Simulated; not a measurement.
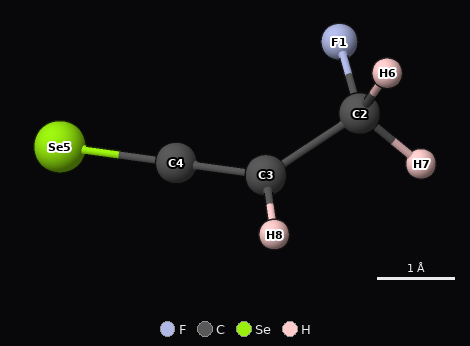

The structure as given in the input (ball-and-stick view, seen at a tilt; atoms are numbered from 1 in the order of the input). Bond lengths as drawn: C–C 1.30 to 1.50 Å, C–F 1.37 Å, C–H 1.09 to 1.10 Å and C–Se 1.69 Å.

## C$_{3}$H$_{3}$FSe (charge −1): single-point calculation

C$_{3}$H$_{3}$FSe, charge −1, multiplicity 2, computed with UHF/cc-pVTZ-DK.

The geometry comes from this level: PBE0-D4/def2-TZVP. Figures and captions count atoms from 1; the log counts them from 0 in places.

## What the program printed
```
Functional definition: HF
  name "HF"
  cite "Fock, Z. Phys. 61, 126 (1930) doi:10.1007/BF01340294"
  parent pbe
  exchange = exact_x
  correlation = 0
1526 factors; their error is unknown
mean field evaluation 1: about -71916.3851 eV, gradient 2.0e1 eV
mean field evaluation 2: about -71918.6677 eV, gradient 8.0e0 eV
mean field evaluation 4: about -71919.0739 eV, gradient 1.0e0 eV
mean field evaluation 8: about -71919.1134 eV, gradient 2.4e-1 eV
mean field evaluation 16: about -71920.5082 eV, gradient 5.0e-2 eV
mean field evaluation 32: about -71915.2873 eV, gradient 7.5e0 eV
mean field -71920.50829251 eV, -2643.0299302782 hartree, gradient 2.1e-5 eV, S^2 0.824152; 2 other end points of the search recorded, 0 dependent functions left out
the calculation of the forces begins
reference -71920.50829251 eV, -2643.0299302782 hartree; 33, 32 occupied and 172, 173 virtual orbitals, 1526 factors
Total energy: -71920.50829251 eV, -2643.0299302782 hartree
Relativity: scalar
Atom 0 at     1.473642     0.758205     0.506863 Å, force    -0.067492    -0.410181     0.279601 eV/Å
Atom 1 at     0.646305    -0.312080     0.731912 Å, force    -0.111907    -0.235297     0.104055 eV/Å
Atom 2 at    -0.531220    -0.298261    -0.193112 Å, force    -0.299129    -0.068593    -0.177341 eV/Å
Atom 3 at    -0.752254     0.611574    -1.099143 Å, force     0.558834    -2.082735     2.115340 eV/Å
Atom 4 at    -1.036559     1.795027    -2.275242 Å, force    -0.695713     2.693534    -2.714476 eV/Å
Atom 5 at     0.310185    -0.270456     1.774517 Å, force     0.328971     0.032896    -0.161677 eV/Å
Atom 6 at     1.228983    -1.229789     0.590464 Å, force     0.060827     0.312727     0.183728 eV/Å
Atom 7 at    -1.246983    -1.111420    -0.092058 Å, force     0.225609    -0.242353     0.370769 eV/Å
Dipole moment:     0.191644    -0.436575     0.501632 e Å
```

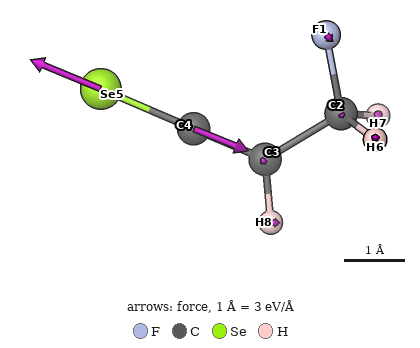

Forces on the atoms as pink arrows (ball-and-stick view, seen at a tilt; atoms are numbered from 1 in the order of the input). The largest act on Se5 (3.89 eV/Å); C4 (3.02 eV/Å). The geometry is not a stationary point of this energy.

This output came from the following input.

## The input
```yaml
crystal:
  periodic: [false, false, false]
  atoms:
    - {symbol: F, position_ang: [1.473642, 0.758205, 0.506863]}
    - {symbol: C, position_ang: [0.646305, -0.312080, 0.731912]}
    - {symbol: C, position_ang: [-0.531220, -0.298261, -0.193112]}
    - {symbol: C, position_ang: [-0.752254, 0.611574, -1.099143]}
    - {symbol: Se, position_ang: [-1.036559, 1.795027, -2.275242]}
    - {symbol: H, position_ang: [0.310185, -0.270456, 1.774517]}
    - {symbol: H, position_ang: [1.228983, -1.229789, 0.590464]}
    - {symbol: H, position_ang: [-1.246983, -1.111420, -0.092058]}
basis:
  gaussian: {orbitals: cc-pVTZ-DK}
total_charge: -1
magnetization: {spin_polarized: true, initial_magnetization: 1}
hamiltonian: {xc: {name: HF}}
scf: {lower_state_search: light}
output: {forces: true}
```

Launch command:
```bash
dft run in.yaml --threads 4 --pin off --events-out ev --progress --plain --max-ram 10444MiB
```

## Key numbers

- outcome: converged
- total energy: −71920.5083 eV
- ⟨S²⟩: 0.824
- SCF solution under orbital rotations: stable
- largest force (length of the vector): 3.887 eV/Å
- hardware: 4 threads of AMD EPYC, 23 GiB of memory available, shared host
- wall time: 8.5 s (CPU time 30 s)
- peak memory: 0.76 GiB
